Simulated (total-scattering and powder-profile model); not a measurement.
# Reading crystallite size from peak widths: KBrF₄

KBrF₄, tetragonal, space group I4/mcm (No. 140), a = 6.170 Å and c = 11.100 Å. The lines were simulated for Cu Kα₁ and Kα₂ radiation with everything equal but the crystallites: large ones, ones of 20 nm and 12 nm, and ones with a microstrain of 0.4 %. The left panel shows the shape that the simulation gives one line, without its neighbours; the right one shows the widths of all lines. All widths are those of the Kα₁ line alone; the Kα₂ line beside it widens the peak that is measured.

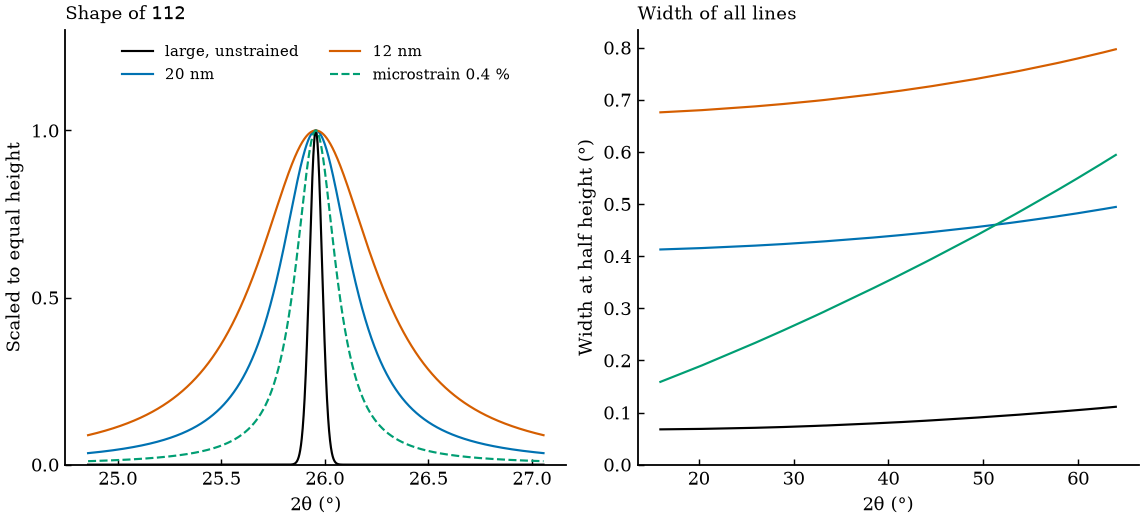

(112) at 26.0° is 0.071° wide for large, unstrained crystallites, which is the instrument's share, and 0.687° for crystallites of 12 nm. Scherrer's formula D = 0.9λ/(β cos θ), with the difference of 0.617° as β, gives 13.2 nm against the 12 nm put in; the two widths don't simply add, since the instrument's part is Gaussian and that of the size Lorentzian. Microstrain, a spread of the lattice constants, broadens lines by 4ε tan θ and so acts most at high angles (0.159° to 0.594° wide over this range at 0.4 %), while the size broadens them by 1/cos θ, nearly evenly at low angles. That difference tells the two apart.
